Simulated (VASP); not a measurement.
# VASP on Zn2Re: levels and jobs varied, part 3 of 4

How do the results for Zn2Re move with the method? The cell is invented: other elements were put on sites of a known structure type. It may not be a known or stable phase. Left out of this account: 1 further run (relaxation: it ended without a result to show).

VASP 6.6.1, plane waves and PAW; the level of theory is named at each step.

Still holding for the runs below: The k-mesh is coarse for a metal.

So far, pressure (GPa): step 2 (rough relaxation of the start cell) 0.144; step 3 (second relaxation) 0.0925; step 4 (reference run) 0.0818.

## 5. Self-consistent run (r2SCAN + SOC, through ASE)

This step: r2SCAN, spin-orbit coupling; plane waves and PAW (Zn, Re); invented cell (VASP 6.6.1).

System of this step: Zn2Re. It takes space group Fm-3m (No. 225, cubic). The conventional cell has a = 5.958 Å, b = 5.958 Å, c = 5.958 Å, α = 90.00°, β = 90.00°, γ = 90.00°. Nearest to Zn lie 4 Re at 2.58 Å. Nearest to Re lie 8 Zn at 2.58 Å. Farther neighbours are not listed.

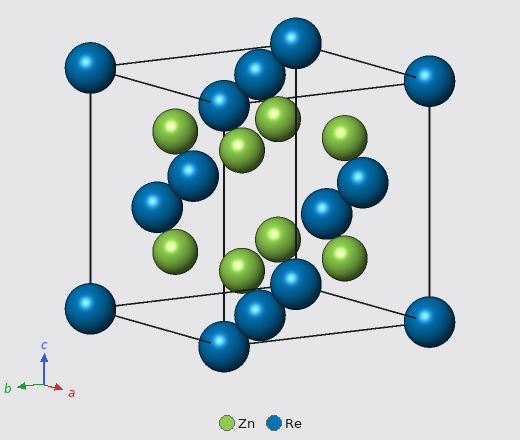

The cell of this step (zinc green, rhenium blue). Some periodic images of atoms are drawn too.

A single point gives energy, forces and stress at these settings. r2SCAN adds the kinetic-energy density, costs more than a GGA and is run with LASPH. Spin-orbit coupling needs spinors and the noncollinear program, where each band holds one electron.

run.py reads:

```python
import numpy as np
from ase.calculators.vasp import Vasp
from ase.io import read
from ase.dft.bandgap import bandgap

atoms = read('Zn2Re.cif')

calc = Vasp(
    xc='r2scan',
    pp='PBE',
    prec='Accurate',
    encut=400,
    ediff=1e-06,
    nelm=100,
    ismear=0,
    sigma=0.05,
    lreal=False,
    algo='Normal',
    lasph=True,
    lnoncollinear=True,
    nbands=152,
    gga_compat=False,
    lsorbit=True,
    lmaxmix=4,
    lorbit=11,
    lwave=False,
    lcharg=False,
    isif=2,
    pp_version='64',
    setups={'Zn': '', 'Re': ''},
    kpts=(3, 3, 3),
    gamma=True,
    txt='vasp.out',
    custom={'MAGMOM': '0 0 0 0 0 0 0 0 0 0 0 0 0 0 0 0 0 0 0 0 0 0 0 0 0 0 0 0 0 0 0 0 0 0 0 0'},
)
atoms.calc = calc

print("energy (eV):", round(atoms.get_potential_energy(), 6))
print("Fermi level (eV):", round(calc.get_fermi_level(), 4))
print("forces (eV/A):")
print(np.round(atoms.get_forces(), 4))
print("stress (GPa, Voigt, tension positive):", np.round(atoms.get_stress() * 160.21766, 3))
gap, p1, p2 = bandgap(calc, direct=False)
print("gap on the mesh (eV):", round(gap, 4))
```

Zn2Re.cif reads:

```cif
data_Zn2Re
_cell_length_a 5.95845147
_cell_length_b 5.95845147
_cell_length_c 5.95845147
_cell_angle_alpha 90.00000000
_cell_angle_beta 90.00000000
_cell_angle_gamma 90.00000000
_space_group_name_H-M_alt 'P1'
_space_group_name_Hall 'P 1'
_space_group_IT_number 1
loop_
_space_group_symop_operation_xyz
'x,y,z'
loop_
_atom_site_label
_atom_site_type_symbol
_atom_site_symmetry_multiplicity
_atom_site_Wyckoff_symbol
_atom_site_fract_x
_atom_site_fract_y
_atom_site_fract_z
_atom_site_occupancy
Zn1 Zn 1 a 0.2500000000 0.7500000000 0.7500000000 1
Zn2 Zn 1 a 0.2500000000 0.2500000000 0.7500000000 1
Zn3 Zn 1 a 0.2500000000 0.2500000000 0.2500000000 1
Zn4 Zn 1 a 0.2500000000 0.7500000000 0.2500000000 1
Zn5 Zn 1 a 0.7500000000 0.7500000000 0.2500000000 1
Zn6 Zn 1 a 0.7500000000 0.2500000000 0.2500000000 1
Zn7 Zn 1 a 0.7500000000 0.2500000000 0.7500000000 1
Zn8 Zn 1 a 0.7500000000 0.7500000000 0.7500000000 1
Re1 Re 1 a 0.0000000000 0.0000000000 0.0000000000 1
Re2 Re 1 a 0.0000000000 0.5000000000 0.5000000000 1
Re3 Re 1 a 0.5000000000 0.0000000000 0.5000000000 1
Re4 Re 1 a 0.5000000000 0.5000000000 0.0000000000 1
```

PAW data sets: Zn and Re (PBE family, release 64).

Started as:

```
$ export ASE_VASP_COMMAND="mpirun -np 1 vasp_ncl"
$ python run.py
```

The program printed:

```text
energy (eV): -269.341582
Fermi level (eV): 2.5888
forces (eV/A):
[[ 0.  0. -0.]
 [ 0. -0.  0.]
 [-0. -0. -0.]
 [-0.  0. -0.]
 [-0.  0. -0.]
 [-0.  0. -0.]
 [-0. -0.  0.]
 [ 0.  0.  0.]
 [ 0. -0.  0.]
 [ 0. -0.  0.]
 [ 0. -0.  0.]
 [ 0. -0.  0.]]
stress (GPa, Voigt, tension positive): [ 2.089  2.089  2.089 -0.     0.    -0.   ]
gap on the mesh (eV): 0.0
```

The job ended after 18 min (1 MPI rank of Intel Xeon Platinum 8488C (Sapphire Rapids), shared host; peak memory 0.63 GiB).

The INCAR that ASE wrote:

```
ENCUT = 400.000000
SIGMA = 0.050000
EDIFF = 1.00e-06
ALGO = Normal
METAGGA = R2SCAN
PREC = Accurate
ISIF = 2
ISMEAR = 0
LMAXMIX = 4
LORBIT = 11
NBANDS = 152
NELM = 100
LASPH = .TRUE.
LCHARG = .FALSE.
LWAVE = .FALSE.
LSORBIT = .TRUE.
LNONCOLLINEAR = .TRUE.
GGA_COMPAT = .FALSE.
LREAL = .FALSE.
MAGMOM = 0 0 0 0 0 0 0 0 0 0 0 0 0 0 0 0 0 0 0 0 0 0 0 0 0 0 0 0 0 0 0 0 0 0 0 0  # <Custom ASE key>
```

ASE turned this into the KPOINTS:

```
KPOINTS created by Atomic Simulation Environment
0
Gamma
3 3 3
0 0 0
```

vasp.out:

```text
[banner, memory and clock lines left out]
running    1 mpi-ranks, on    1 nodes
 distrk:  each k-point on    1 cores,    1 groups
 distr:  one band on    1 cores,    1 groups

 POSCAR found type information on POSCAR ZnRe
 POSCAR found :  2 types and      12 ions
|                                                                             |
|               ----> ADVICE to this user running VASP <----                  |
|                                                                             |
|     You enforced a specific xc type in the INCAR file but a different       |
|     [... a line on the potential file left out ...]
|     I HOPE YOU KNOW WHAT YOU ARE DOING!                                     |
|                                                                             |

 LDA part: xc-table for (None), standard interpolation
 POSCAR, INCAR and KPOINTS ok, starting setup
 FFT: planning ... GRIDC
 FFT: planning ... GRID_SOFT
 FFT: planning ... GRID
 WAVECAR not read
 entering main loop
       N       E                     dE             d eps       ncg     rms          rms(c)
DAV:   1     0.115142023463E+04    0.11514E+04   -0.45425E+04  1736   0.210E+03
DAV:   2    -0.887497751439E+02   -0.12402E+04   -0.11890E+04  2040   0.102E+03
DAV:   3    -0.261743542450E+03   -0.17299E+03   -0.16014E+03  2400   0.407E+02
DAV:   4    -0.282411885261E+03   -0.20668E+02   -0.17710E+02  2064   0.108E+02
DAV:   5    -0.284707336450E+03   -0.22955E+01   -0.20107E+01  2048   0.406E+01    0.353E+01
DAV:   6    -0.269319584411E+03    0.15388E+02   -0.19125E+01  1672   0.403E+01    0.199E+01
DAV:   7    -0.269286612656E+03    0.32972E-01   -0.17525E+00  1984   0.157E+01    0.132E+01
DAV:   8    -0.269368489399E+03   -0.81877E-01   -0.23909E-01  1880   0.341E+00    0.336E+00
DAV:   9    -0.269361025129E+03    0.74643E-02   -0.81415E-02  1960   0.299E+00    0.682E-01
DAV:  10    -0.269362646090E+03   -0.16210E-02   -0.26443E-02  2112   0.133E+00    0.401E-01
DAV:  11    -0.269364835722E+03   -0.21896E-02   -0.31851E-03  2008   0.622E-01    0.308E-01
DAV:  12    -0.269367134589E+03   -0.22989E-02   -0.41661E-03  2168   0.552E-01    0.116E-01
DAV:  13    -0.269367910554E+03   -0.77597E-03   -0.13644E-03  2120   0.269E-01    0.982E-02
DAV:  14    -0.269368203895E+03   -0.29334E-03   -0.23646E-04  2104   0.141E-01    0.110E-01
DAV:  15    -0.269367370155E+03    0.83374E-03   -0.31507E-04  2160   0.196E-01    0.152E-01
DAV:  16    -0.269366403541E+03    0.96661E-03   -0.10978E-03  2136   0.247E-01    0.148E-01
DAV:  17    -0.269365405258E+03    0.99828E-03   -0.30565E-03  2136   0.449E-01    0.872E-02
DAV:  18    -0.269365569483E+03   -0.16422E-03   -0.66890E-03  2312   0.326E-01    0.444E-02
DAV:  19    -0.269365593068E+03   -0.23584E-04   -0.32620E-04  1880   0.178E-01    0.291E-02
DAV:  20    -0.269365524173E+03    0.68895E-04   -0.82789E-03  2032   0.350E-01    0.421E-02
DAV:  21    -0.269365592007E+03   -0.67834E-04   -0.67158E-04  1864   0.120E-01    0.255E-02
DAV:  22    -0.269365503621E+03    0.88386E-04   -0.22503E-04  1960   0.116E-01    0.155E-02
DAV:  23    -0.269365508397E+03   -0.47763E-05   -0.89696E-05  1864   0.547E-02    0.110E-02
DAV:  24    -0.269365507435E+03    0.96250E-06   -0.78467E-06  1208   0.204E-02
   1 F= -.26936551E+03 E0= -.26934158E+03  d E =-.478503E-01  mag=    -0.0000    -0.0000    -0.0000
```

Parts of OUTCAR (step 5):

```text
   k-points           NKPTS =      4   k-points in BZ     NKDIM =      4   number of bands    NBANDS=    152

   ENCUT  =  400.0 eV  29.40 Ry    5.42 a.u.   9.72  9.72  9.72*2*pi/ulx,y,z

   NELECT =     124.0000    total number of electrons

 E-fermi :   2.5888

 k-point     1 :       0.0000    0.0000    0.0000
  band No.  band energies     occupation
    ...
    114       2.3836      1.00000
    115       2.3836      1.00000
    116       2.3836      1.00000
    117       2.3836      1.00000
    118       2.3836      1.00000
    119       2.6552      0.03004
    120       2.6552      0.03004
    121       2.6552      0.03003
    122       2.6552      0.03003
    123       2.8748      0.00000
    ...

  Total       -2.7583606     -2.7583606     -2.7583606      0.0000000      0.0000000     -0.0000000
  in kB      -20.8911045    -20.8911045    -20.8911045      0.0000000      0.0000000     -0.0000000
  external PRESSURE =     -20.8911045 kB  Pullay stress =       0.0000000 kB

 POSITION                                       TOTAL-FORCE (eV/Angst)
 -----------------------------------------------------------------------------------
      1.48961      4.46884      4.46884         0.000000      0.000000     -0.000000
      1.48961      1.48961      4.46884         0.000000     -0.000000      0.000000
      1.48961      1.48961      1.48961        -0.000000     -0.000000     -0.000000
      1.48961      4.46884      1.48961        -0.000000      0.000000     -0.000000
      4.46884      4.46884      1.48961        -0.000000      0.000000     -0.000000
      4.46884      1.48961      1.48961        -0.000000      0.000000     -0.000000
      4.46884      1.48961      4.46884        -0.000000     -0.000000      0.000000
      4.46884      4.46884      4.46884         0.000000      0.000000      0.000000
      0.00000      0.00000      0.00000         0.000000     -0.000000      0.000000
      0.00000      2.97923      2.97923         0.000000     -0.000000      0.000000
      2.97923      0.00000      2.97923         0.000000     -0.000000      0.000000
      2.97923      2.97923      0.00000         0.000000     -0.000000      0.000000
 -----------------------------------------------------------------------------------
    total drift:                               -0.000000      0.000000      0.000000

  FREE ENERGIE OF THE ION-ELECTRON SYSTEM (eV)
  ---------------------------------------------------
  free  energy   TOTEN  =      -269.3655074346 eV

  energy  without entropy=     -269.3176571295  energy(sigma->0) =     -269.34158228

 Spin-Orbit-Coupling matrix elements
 Ion:    1  E_soc:     -0.0085574
 Ion:    2  E_soc:     -0.0085574
 Ion:    3  E_soc:     -0.0085574
 Ion:    4  E_soc:     -0.0085574
 Ion:    5  E_soc:     -0.0085574
 Ion:    6  E_soc:     -0.0085574
 Ion:    7  E_soc:     -0.0085574
 Ion:    8  E_soc:     -0.0085574
 Ion:    9  E_soc:     -0.7821782
 Ion:   10  E_soc:     -0.7821782
 Ion:   11  E_soc:     -0.7821782
 Ion:   12  E_soc:     -0.7821782

 magnetization (x)
# of ion       s       p       d       tot
------------------------------------------
    1        0.000   0.000  -0.000   0.000
    2       -0.000   0.000   0.000  -0.000
    3       -0.000   0.000   0.000   0.000
    4        0.000   0.000   0.000   0.000
    5        0.000  -0.000   0.000   0.000
    6       -0.000  -0.000  -0.000  -0.000
    7        0.000  -0.000   0.000   0.000
    8       -0.000   0.000   0.000   0.000
    9       -0.000   0.000  -0.000  -0.000
   10        0.000   0.000   0.000   0.000
   11       -0.000   0.000  -0.000  -0.000
   12       -0.000   0.000   0.000   0.000
--------------------------------------------------
tot          0.000   0.000   0.000   0.000

 magnetization (y)
# of ion       s       p       d       tot
------------------------------------------
    1       -0.000  -0.000   0.000  -0.000
    2        0.000   0.000  -0.000   0.000
    3       -0.000   0.000  -0.000  -0.000
    4        0.000  -0.000   0.000  -0.000
    5       -0.000  -0.000   0.000  -0.000
    6       -0.000   0.000  -0.000   0.000
    7        0.000   0.000   0.000   0.000
    8       -0.000  -0.000   0.000  -0.000
    9        0.000  -0.000  -0.000  -0.000
   10        0.000   0.000  -0.000  -0.000
   11       -0.000  -0.000  -0.000  -0.000
   12        0.000  -0.000  -0.000  -0.000
--------------------------------------------------
tot         -0.000   0.000  -0.000  -0.000

 magnetization (z)
# of ion       s       p       d       tot
------------------------------------------
    1        0.000   0.000  -0.000   0.000
    2        0.000   0.000  -0.000  -0.000
    3       -0.000  -0.000   0.000  -0.000
    4       -0.000  -0.000   0.000  -0.000
    5       -0.000  -0.000  -0.000  -0.000
    6       -0.000   0.000  -0.000  -0.000
    7        0.000   0.000   0.000   0.000
    8       -0.000  -0.000   0.000  -0.000
    9       -0.000  -0.000  -0.000  -0.000
   10        0.000  -0.000  -0.000  -0.000
   11        0.000  -0.000  -0.000  -0.000
   12        0.000  -0.000  -0.000  -0.000
--------------------------------------------------
tot         -0.000  -0.000  -0.000  -0.000

[... 1 part as in an earlier step ...]

[... 12 further parts left out ...]
```

The PAW data sets were made with PBE, which is usual practice but a small mismatch for other functionals. At this level the cell is under a tension of 2.1 GPa, so at these settings it is away from equilibrium.

This step gave:

```yaml
scf_cycles: 24
electrons: 124
bands: 152
irreducible_k_points: 4
free_energy_toten: -269.3655 eV
energy_at_zero_smearing: -269.3416 eV
fermi_energy: 2.589 eV
pressure: -2.089 GPa
```

On-site spin-orbit energy by atom:

```
atom  on-site spin-orbit energy (eV)
 Zn1                          -0.009
 Zn2                          -0.009
 Zn3                          -0.009
 Zn4                          -0.009
 Zn5                          -0.009
 Zn6                          -0.009
 Zn7                          -0.009
 Zn8                          -0.009
 Re9                          -0.782
Re10                          -0.782
Re11                          -0.782
Re12                          -0.782
```

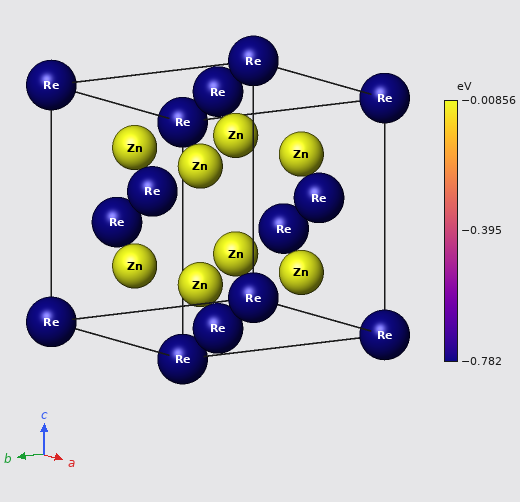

Atoms coloured by on-site spin-orbit energy. Some periodic images of atoms are drawn too.

The pressure is -2.09 GPa and the largest force 0.000 eV/Å, so the cell is not at a minimum at these settings.

(Continued in part 4 of 4.)

[Lines on the potential files, build, host, timing and source positions are cut from VASP's logs without a mark.]

[Logs are printed without paths, hosts, clocks, repeated set-up lines and the standing remarks that a program may print on its own settings, such as how far it seeks lower states.]

[Hosts, paths, dates, database ids (printed as entryN), source tags and the programs' standing remarks are cut or masked in the printed files.]

[A measured line is paired with the nearest computed mode of its activity, which favours agreement.]

[In band tables of VASP the shares of atoms and orbitals are scaled to a sum of 1 inside the atoms' spheres.]
